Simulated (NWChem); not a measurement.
**PBE0/jorge-TZP run of BrF (SMILES FBr)**

What is the vertical ionisation energy of BrF at PBE0/jorge-TZP? 

The results are computed with NWChem 7.3.0.

**Experimental background.**

From NIST CCCBDB, for the gas: dipole moment 1.42 D.

The runs below are set against these values where they give the same quantity.

## Step 1: The system as given

BrF: 2 atoms, total charge 0, spin state singlet. As SMILES, `FBr`. The coordinates come from a PBE0-D4/def2-TZVP relaxation.

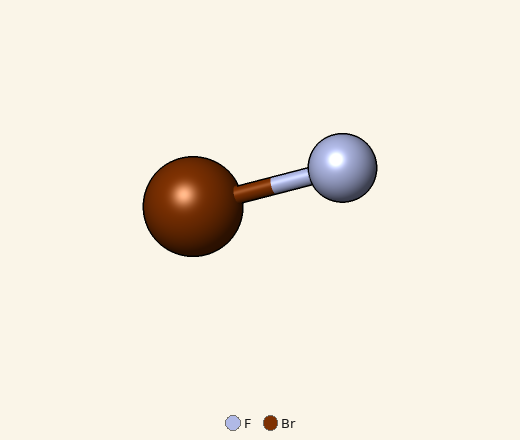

Viewed from a chosen angle; fluorine light blue, bromine brown.

## Step 2: The energy at PBE0/jorge-TZP

Input file test.nw:

```
start test
memory stack 880 mb heap 220 mb global 1100 mb

geometry units au noautosym nocenter noautoz
   F      0.00000000     0.00000000     0.04386054
   Br     0.00000000     0.00000000     3.35753310
end

basis "ao basis" spherical bse
   * library jorge-TZP
end

dft
   xc pbe0
   mult 1
   grid fine
   convergence energy 1e-08
   iterations 100
   mulliken
   noprint "final vectors analysis"
end

task dft energy
```

On the command line:

```sh
nwchem test.nw > test.out
```

Standard output:

```text
[...]
          Wavefunction type:  closed shell.
          No. of atoms     :     2
          No. of electrons :    44
[...]
          Charge           :     0
          Spin multiplicity:     1
[...]
          AO basis - number of functions:    96
[...]
              XC Information
              --------------
                         PBE0 Method XC Functional
                     Hartree-Fock (Exact) Exchange  0.250
          PerdewBurkeErnzerhof Exchange Functional  0.750
            Perdew 1991 LDA Correlation Functional  1.000 local
           PerdewBurkeErnz. Correlation Functional  1.000 non-local
[...]
 d= 0,ls=0.0,diis     1  -2673.5107489436 -2.77D+03  6.82D-03  6.80D+00     1.5
[...]
 d= 0,ls=0.0,diis    10  -2673.5518555485 -2.80D-09  6.89D-08  3.02D-10     9.9
         Total DFT energy =    -2673.551855548489
      One electron energy =    -3910.088758361298
           Coulomb energy =     1242.872408521007
    Exchange-Corr. energy =     -101.396195711920
 Nuclear repulsion energy =       95.060690003722
[...]
      Total Density - Mulliken Population Analysis
     ---------------------------------------------
    Atom       Charge   Shell Charges
 -----------   ------   -------------------------------------------------------
    1 F    9     9.41   0.58  1.38  0.24  0.96  0.82  2.22  2.08  1.10  0.00  0.01  0.00
    2 Br  35    34.59   0.44  0.80  0.65  0.18  1.92  0.97  1.00  1.15  0.85  5.66  1.14  5.05  1.10  2.64  1.02  5.45  3.54  1.02  0.00  0.00  0.00
[...]
```

It took 11 s on 1 thread of Intel Xeon 6975P-C (Granite Rapids), shared host; peak memory 0.12 GiB.

## Step 3: The doublet cation, same level

Input file brf.nw:

```
start brf
title "BrF"
memory stack 880 mb heap 220 mb global 1100 mb
charge 1
geometry units angstroms noautosym nocenter noautoz
 F      0.000000     0.000000     0.023210
 Br     0.000000     0.000000     1.776730
end
basis spherical bse
 * library jorge-TZP
end
dft
 xc pbe0
 mult 2
 grid fine
 convergence energy 1e-08
 maxiter 100
 mulliken
 noprint "final vectors analysis"
end
task dft energy
```

On the command line:

```sh
nwchem brf.nw > brf.out
```

Standard output:

```text
[...]
          Wavefunction type:  spin polarized.
          No. of atoms     :     2
          No. of electrons :    43
[...]
          Charge           :     1
          Spin multiplicity:     2
[...]
          AO basis - number of functions:    96
[...]
              XC Information
              --------------
                         PBE0 Method XC Functional
                     Hartree-Fock (Exact) Exchange  0.250
          PerdewBurkeErnzerhof Exchange Functional  0.750
            Perdew 1991 LDA Correlation Functional  1.000 local
           PerdewBurkeErnz. Correlation Functional  1.000 non-local
[...]
 d= 0,ls=0.0,diis     1  -2672.7310590103 -2.77D+03  7.57D-03  8.39D+00     1.6
[...]
 d= 0,ls=0.0,diis    12  -2673.1127215986 -2.35D-09  2.80D-07  3.22D-10    13.7
[...]
         Total DFT energy =    -2673.112721598640
      One electron energy =    -3893.878902772498
           Coulomb energy =     1226.724424001086
    Exchange-Corr. energy =     -101.018939845172
 Nuclear repulsion energy =       95.060697017944
[...]
      Total Density - Mulliken Population Analysis
     ---------------------------------------------
    Atom       Charge   Shell Charges
 -----------   ------   -------------------------------------------------------
    1 F    9     9.20   0.58  1.38  0.25  1.00  0.80  2.18  2.05  0.94  0.00  0.02  0.00
    2 Br  35    33.80   0.44  0.80  0.65  0.18  1.92  0.98  0.99  1.27  0.74  5.66  1.14  5.05  1.04  2.42  0.51  5.45  3.55  1.01  0.00  0.00  0.00
[...]
      <S2> =      0.7517 (Exact =     0.7500)
[...]
```

It took 14 s on 1 thread of Intel Xeon 6975P-C (Granite Rapids), shared host; peak memory 0.13 GiB.

## Step 4: What came out

At PBE0/jorge-TZP:

```
                                          quantity           value
                         singlet BrF: total energy  -2673.55186 Eh
                        singlet BrF: dipole moment          1.71 D
                      doublet cation: total energy  -2673.11272 Eh
                              doublet cation: ⟨S²⟩           0.752
vertical ionisation energy (to the doublet cation)       11.949 eV
```

**Reading.** Removing an electron at fixed nuclei costs 11.95 eV (276 kcal/mol). At PBE0/jorge-TZP: The measured dipole moment is 1.42 D (NIST CCCBDB); the computed value is 0.29 D (20 %) too high.
